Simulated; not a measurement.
# MoNH2+ (triplet): correlated methods under varied settings

What do other methods and options give for MoNH2+ (triplet) at this geometry, and how long do they take?

Method: the settings change from run to run; program: unnamed code, Gaussian basis.

18 further runs of the same task are left out: 3 for a known fault of the program, 7 that didn't finish, 8 set aside as unsound or not needed.

## (1) The system

The geometry is a PBE0/def2-TZVP stationary point (not a proven minimum) of the parent state, kept for this charge and spin. No spin-orbit coupling is included. Elements past krypton take def2 core potentials.

4 atoms, charge 1, spin multiplicity 3.

Atoms are counted from 1 here; the program's logs count them from 0.

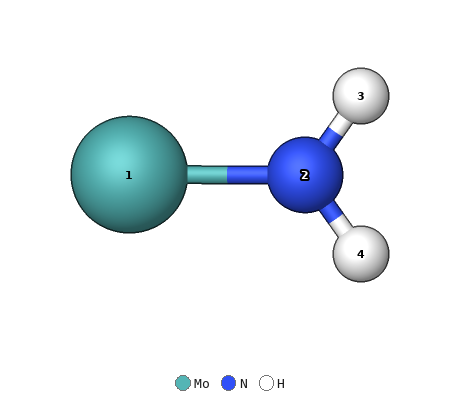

The structure; molybdenum teal, nitrogen blue, hydrogen white; atoms are numbered from 1 in the order of the file.

## (2) BCCD on ROHF/def2-SVP

Contents of in.yaml:

```yaml
crystal:
  periodic: [false, false, false]
  atoms:
    - {symbol: Mo, position_ang: [0.000000, 0.000000, 0.275330]}
    - {symbol: N, position_ang: [0.000000, 0.000000, -1.574476]}
    - {symbol: H, position_ang: [0.000000, 0.834104, -2.163778]}
    - {symbol: H, position_ang: [0.000000, -0.834104, -2.163778]}
basis:
  gaussian: {orbitals: def2-SVP}
total_charge: 1
magnetization: {spin_polarized: false, initial_magnetization: 2}
correlation: {method: bccd, electrons: outside_noble_gas, diis_vectors: 12}
accuracy: high
scf: {lower_state_search: full}
```

Run with:

```bash
$ dft run in.yaml --threads 1 --pin off --events-out ev --progress --plain --max-ram 2393MiB
```

Standard output, cut to the lines that bear on the results:

```text
Functional definition: HF
  name "HF"
  cite "Fock, Z. Phys. 61, 126 (1930) doi:10.1007/BF01340294"
  parent pbe
[...]
1199 factors; integrals over basis functions are off by at most 3.3e-9 eV
[...]
mean field -3341.20461914 eV, -122.7870050034 hartree, gradient 3.8e-9 eV, S^2 2.000000; 51 other end points of the search recorded, 0 dependent functions left out
[...]
determinant -3341.20461914 eV, -122.7870050034 hartree, with singles and doubles -3348.95218889 eV, -123.0717229405 hartree
determinant -3341.02446438 eV, -122.7803844382 hartree, with singles and doubles -3348.78062697 eV, -123.0654181561 hartree
determinant -3341.00877308 eV, -122.7798077937 hartree, with singles and doubles -3348.79155581 eV, -123.0658197836 hartree
determinant -3340.59630890 eV, -122.7646500145 hartree, with singles and doubles -3348.39019984 eV, -123.0510702235 hartree
determinant -3340.53135244 eV, -122.7622629086 hartree, with singles and doubles -3347.92971110 eV, -123.0341475748 hartree
determinant -3340.52056403 eV, -122.7618664421 hartree, with singles and doubles -3347.91338317 eV, -123.0335475342 hartree
determinant -3340.45275264 eV, -122.7593744194 hartree, with singles and doubles -3348.33781814 eV, -123.0491452316 hartree
determinant -3340.27256759 eV, -122.7527527410 hartree, with singles and doubles -3348.12452332 eV, -123.0413067917 hartree
determinant -3340.23672793 eV, -122.7514356576 hartree, with singles and doubles -3348.04088290 eV, -123.0382330631 hartree
[...]
determinant -3338.06173561 eV, -122.6715061641 hartree, with singles and doubles -3345.71129302 eV, -122.9526222140 hartree
determinant -3337.94415764 eV, -122.6671852533 hartree, with singles and doubles -3345.99502642 eV, -122.9630492240 hartree
determinant -3337.92483415 eV, -122.6664751284 hartree, with singles and doubles -3345.43920506 eV, -122.9426231659 hartree
determinant -3337.75164003 eV, -122.6601103618 hartree, with singles and doubles -3344.80293965 eV, -122.9192408432 hartree
determinant -3337.73456032 eV, -122.6594826939 hartree, with singles and doubles -3345.26731985 eV, -122.9363065009 hartree
determinant -3341.20461914 eV, -122.7870050034 hartree, with singles and doubles -3348.96965296 eV, -123.0723647333 hartree
determinant -3341.02446438 eV, -122.7803844382 hartree, with singles and doubles -3348.81086846 eV, -123.0665295103 hartree
determinant -3341.00877308 eV, -122.7798077937 hartree, with singles and doubles -3348.82645084 eV, -123.0671021523 hartree
unrestricted determinant -3341.94221782 eV, -122.8141112553 hartree, S^2 3.1121
5 core orbitals not correlated: weight in the atoms' cores, before any rotation towards them, 0.994 or more for the frozen orbitals, at most 0.003 for the correlated occupied ones
reference -3341.20461914 eV, -122.7870050034 hartree; 7, 5 occupied and 43, 45 virtual orbitals, 1199 factors
second order -7.17512699 eV of doubles, -0.01709721 eV of singles
cycle   1  -7.69898423 eV  change    6.6e-2 eV  update   3.1e-2
[...]
cycle  40  -7.72382522 eV  change  -1.8e-10 eV  update  6.6e-10
WARN: the results are in doubt because among natural orbitals full CI differs from the method by -0.136 eV
Total energy: -3348.92844436 eV, -123.0708503449 hartree
In doubt: among natural orbitals full CI differs from the method by -0.136 eV
```

It took 97 s on 1 thread of Arm Neoverse V1, shared host; peak memory 0.34 GiB.

From the report: correlation -7.7238 eV; largest double amplitude 0.08. Mind the lines of doubt at the end of the log.

## (3) BCCD on ROHF/def2-SVP

in.yaml, as its differences from that of step 2:

```diff
@@ -11,4 +11,3 @@
 magnetization: {spin_polarized: false, initial_magnetization: 2}
-correlation: {method: bccd, electrons: outside_noble_gas, diis_vectors: 12}
-accuracy: high
-scf: {lower_state_search: full}
+correlation: {method: bccd, electrons: outside_noble_gas}
+output: {forces: true}
```

The command is unchanged.

Standard output, cut to the lines that bear on the results:

```text
Functional definition: HF
  name "HF"
  cite "Fock, Z. Phys. 61, 126 (1930) doi:10.1007/BF01340294"
  parent pbe
[...]
575 factors; integrals over basis functions are off by at most 1.3e-3 eV
[...]
mean field -3341.20456799 eV, -122.7870031237 hartree, gradient 1.5e-6 eV, S^2 2.000000; 42 other end points of the search recorded, 0 dependent functions left out
[...]
determinant -3341.20456799 eV, -122.7870031237 hartree, with singles and doubles -3348.95215152 eV, -123.0717215671 hartree
determinant -3341.02440687 eV, -122.7803823248 hartree, with singles and doubles -3348.78058591 eV, -123.0654166473 hartree
determinant -3341.00871428 eV, -122.7798056327 hartree, with singles and doubles -3348.79151585 eV, -123.0658183151 hartree
determinant -3340.59626278 eV, -122.7646483198 hartree, with singles and doubles -3348.39015537 eV, -123.0510685894 hartree
[...]
reference -3341.20456799 eV, -122.7870031237 hartree; 7, 5 occupied and 43, 45 virtual orbitals, 575 factors
second order -7.17512406 eV of doubles, -0.01709722 eV of singles
cycle   1  -7.69899762 eV  change    6.6e-2 eV  update   3.1e-2
[...]
cycle  10  -7.72383943 eV  change    6.4e-9 eV  update   1.9e-8
WARN: the results are in doubt because among natural orbitals full CI differs from the method by -0.136 eV
[...]
Total energy: -3348.92840741 eV, -123.0708489872 hartree
Atom 0 at     0.000000     0.000000     0.275330 Å, force     0.000000    -0.000000     1.019849 eV/Å
Atom 1 at     0.000000     0.000000    -1.574476 Å, force    -0.000000     0.000000    -0.479289 eV/Å
Atom 2 at     0.000000     0.834104    -2.163778 Å, force    -0.000000     0.191693    -0.270280 eV/Å
Atom 3 at     0.000000    -0.834104    -2.163778 Å, force     0.000000    -0.191693    -0.270280 eV/Å
Dipole moment:    -0.000000     0.000000     0.170924 e Å
In doubt: among natural orbitals full CI differs from the method by -0.136 eV
```

Run time: 72 s. Hardware: 1 thread of Arm Neoverse V1, shared host; peak memory 0.33 GiB.

From the report: correlation -7.7238 eV; largest double amplitude 0.08. The program marks this result as in doubt; its last lines say why.

## (4) HF/def2-SVP

in.yaml, as its differences from that of step 3:

```diff
@@ -10,4 +10,5 @@
 total_charge: 1
-magnetization: {spin_polarized: false, initial_magnetization: 2}
-correlation: {method: bccd, electrons: outside_noble_gas}
-output: {forces: true}
+magnetization: {spin_polarized: true, initial_magnetization: 2}
+hamiltonian: {xc: hf}
+scf: {lower_state_search: off}
+output: {orbitals: {seedname: orbitals}}
```

Same command.

Standard output, cut to the lines that bear on the results:

```text
Functional definition: HF
  name "HF"
  cite "Fock, Z. Phys. 61, 126 (1930) doi:10.1007/BF01340294"
  parent pbe
[...]
575 factors; integrals over basis functions are off by at most 1.3e-3 eV
[...]
mean field -3341.94216724 eV, -122.8141093964 hartree, gradient 2.4e-6 eV, S^2 3.112084; 0 other end points of the search recorded, 0 dependent functions left out
reference -3341.94216724 eV, -122.8141093964 hartree; 12, 10 occupied and 43, 45 virtual orbitals, 575 factors
Total energy: -3341.94216724 eV, -122.8141093964 hartree
Checks for a lower state left out: stability, starts, cluster_reference, orbital_swaps, neighbouring_geometries, increment
```

Run time: 2 s. Hardware: 1 thread of Arm Neoverse V1, shared host.

From the report: ⟨S²⟩ of the determinant 3.112 (pure triplet: 2.00). The determinant is far from a pure spin state, so its energy mixes those of several spin states (harmless only where they are near-degenerate, as at dissociation).

## (5) MP2 on ROHF/def2-SVP

in.yaml, as its differences from that of step 4:

```diff
@@ -10,5 +10,3 @@
 total_charge: 1
-magnetization: {spin_polarized: true, initial_magnetization: 2}
-hamiltonian: {xc: hf}
-scf: {lower_state_search: off}
-output: {orbitals: {seedname: orbitals}}
+magnetization: {spin_polarized: false, initial_magnetization: 2}
+correlation: {method: mp2, electrons: outside_noble_gas}
```

Launched as before.

Standard output, cut to the lines that bear on the results:

```text
Functional definition: HF
  name "HF"
  cite "Fock, Z. Phys. 61, 126 (1930) doi:10.1007/BF01340294"
  parent pbe
[...]
575 factors; integrals over basis functions are off by at most 1.3e-3 eV
[...]
mean field -3341.20456799 eV, -122.7870031237 hartree, gradient 1.5e-6 eV, S^2 2.000000; 24 other end points of the search recorded, 0 dependent functions left out
[...]
unrestricted determinant -3341.94216724 eV, -122.8141093963 hartree, S^2 3.1121
5 core orbitals not correlated: weight in the atoms' cores, before any rotation towards them, 0.994 or more for the frozen orbitals, at most 0.003 for the correlated occupied ones
reference -3341.20456799 eV, -122.7870031237 hartree; 7, 5 occupied and 43, 45 virtual orbitals, 575 factors
second order -7.17512406 eV of doubles, -0.01709722 eV of singles
Total energy: -3348.39678926 eV, -123.0513123804 hartree
```

Run time: 8.5 s. Hardware: 1 thread of Arm Neoverse V1, shared host.

## (6) BCCD(T) on UHF/def2-SVP

in.yaml, as its differences from that of step 5:

```diff
@@ -10,3 +10,3 @@
 total_charge: 1
-magnetization: {spin_polarized: false, initial_magnetization: 2}
-correlation: {method: mp2, electrons: outside_noble_gas}
+magnetization: {spin_polarized: true, initial_magnetization: 2}
+correlation: {method: bccd_t, electrons: outside_noble_gas}
```

Launched as before.

Standard output, cut to the lines that bear on the results:

```text
Functional definition: HF
  name "HF"
  cite "Fock, Z. Phys. 61, 126 (1930) doi:10.1007/BF01340294"
  parent pbe
[...]
575 factors; integrals over basis functions are off by at most 1.3e-3 eV
[...]
mean field -3341.94216724 eV, -122.8141093964 hartree, gradient 2.4e-6 eV, S^2 3.112084; 58 other end points of the search recorded, 0 dependent functions left out
determinant -3341.94216724 eV, -122.8141093964 hartree, with singles and doubles -3349.61169376 eV, -123.0959592975 hartree
determinant -3341.91404226 eV, -122.8130758224 hartree, with singles and doubles -3349.60179014 eV, -123.0955953459 hartree
determinant -3341.86078294 eV, -122.8111185784 hartree, with singles and doubles -3349.62765492 eV, -123.0965458592 hartree
determinant -3341.76964266 eV, -122.8077692348 hartree, with singles and doubles -3349.54988440 eV, -123.0936878453 hartree
[...]
determinant -3341.55661150 eV, -122.7999404841 hartree, with singles and doubles -3349.89456369 eV, -123.1063545757 hartree
determinant -3341.54234665 eV, -122.7994162608 hartree, with singles and doubles -3349.93441659 eV, -123.1078191424 hartree
5 core orbitals not correlated: weight in the atoms' cores, before any rotation towards them, 0.992 or more for the frozen orbitals, at most 0.005 for the correlated occupied ones
reference -3341.86078294 eV, -122.8111185784 hartree; 7, 5 occupied and 43, 45 virtual orbitals, 575 factors
second order -6.92540831 eV of doubles, -0.00000000 eV of singles
cycle   1  -8.03118075 eV  change    8.2e-2 eV  update   3.2e-2
[...]
cycle  23  -8.05827981 eV  change    3.5e-6 eV  update   5.2e-6
perturbative correction -0.82121045 eV, -0.0301789273 hartree
WARN: the results are in doubt because among natural orbitals the method converges to other amplitudes
Total energy: -3350.74027320 eV, -123.1374338267 hartree
In doubt: among natural orbitals the method converges to other amplitudes
```

It took 88 s on 1 thread of Arm Neoverse V1, shared host.

From the report: ⟨S²⟩ of the determinant 3.220 (pure triplet: 2.00); correlation -8.8795 eV; largest double amplitude 0.31. The determinant is far from a pure spin state, so its energy mixes those of several spin states (harmless only where they are near-degenerate, as at dissociation). The program marks this result as in doubt; its last lines say why.

## (7) CISD/def2-SVP

in.yaml, as its differences from that of step 6:

```diff
@@ -10,3 +10,5 @@
 total_charge: 1
-magnetization: {spin_polarized: true, initial_magnetization: 2}
-correlation: {method: bccd_t, electrons: outside_noble_gas}
+magnetization: {spin_polarized: false, initial_magnetization: 2}
+correlation: {active_space: {ras: {orbitals: [10, 2, 43], electrons: 22, max_holes: 2, max_particles: 2}, fixed_orbitals: true}}
+accuracy: high
+output: {forces: true}
```

The command is unchanged.

Standard output, cut to the lines that bear on the results:

```text
Functional definition: HF
  name "HF"
  cite "Fock, Z. Phys. 61, 126 (1930) doi:10.1007/BF01340294"
  parent pbe
[...]
1199 factors; integrals over basis functions are off by at most 3.3e-9 eV
[...]
mean field -3341.20461914 eV, -122.7870050034 hartree, gradient 3.8e-9 eV, S^2 2.000000; 25 other end points of the search recorded, 0 dependent functions left out
reference -3341.20461914 eV, -122.7870050034 hartree; 12, 10 occupied and 43, 45 virtual orbitals, 1199 factors
state -3351.71617911 eV, -123.1732977073 hartree
[...]
Total energy: -3351.71617911 eV, -123.1732977073 hartree
Atom 0 at     0.000000     0.000000     0.275330 Å, force     0.000000     0.000000     0.575748 eV/Å
Atom 1 at     0.000000     0.000000    -1.574476 Å, force    -0.000000    -0.000000    -0.482974 eV/Å
Atom 2 at     0.000000     0.834104    -2.163778 Å, force     0.000000    -0.086049    -0.046387 eV/Å
Atom 3 at     0.000000    -0.834104    -2.163778 Å, force     0.000000     0.086049    -0.046387 eV/Å
Dipole moment:    -0.000000    -0.000000     0.247268 e Å
```

It took 3.9 min on 1 thread of Arm Neoverse V1, shared host; peak memory 0.42 GiB.

From the report: 393,232 determinants.

## (8) The runs in one table

 † marks a result that the program doubts.

| level | correlated | functions | energy (eV) | time |
| --- | --- | --- | --- | --- |
| BCCD on ROHF/def2-SVP † | outside noble gas | 55 | -3348.9284 | 97 s |
| BCCD on ROHF/def2-SVP † | outside noble gas | 55 | -3348.9284 | 72 s |
| HF/def2-SVP |  | 55 | -3341.9422 | 2 s |
| MP2 on ROHF/def2-SVP | outside noble gas | 55 | -3348.3968 | 8.5 s |
| BCCD(T) on UHF/def2-SVP † | outside noble gas | 55 | -3350.7403 | 88 s |
| CISD/def2-SVP | all | 55 | -3351.7162 | 3.9 min |

## (9) Results

| quantity | value |
| --- | --- |
| runs | 6 |
| quickest | HF/def2-SVP, 2 s |
| slowest | CISD/def2-SVP, 3.9 min |

**Reading.** Total energies in different bases, with other cores or another treatment of relativity can't be set against each other. CISD/def2-SVP took 118 times as long as HF/def2-SVP; the jobs differ in more than the method.
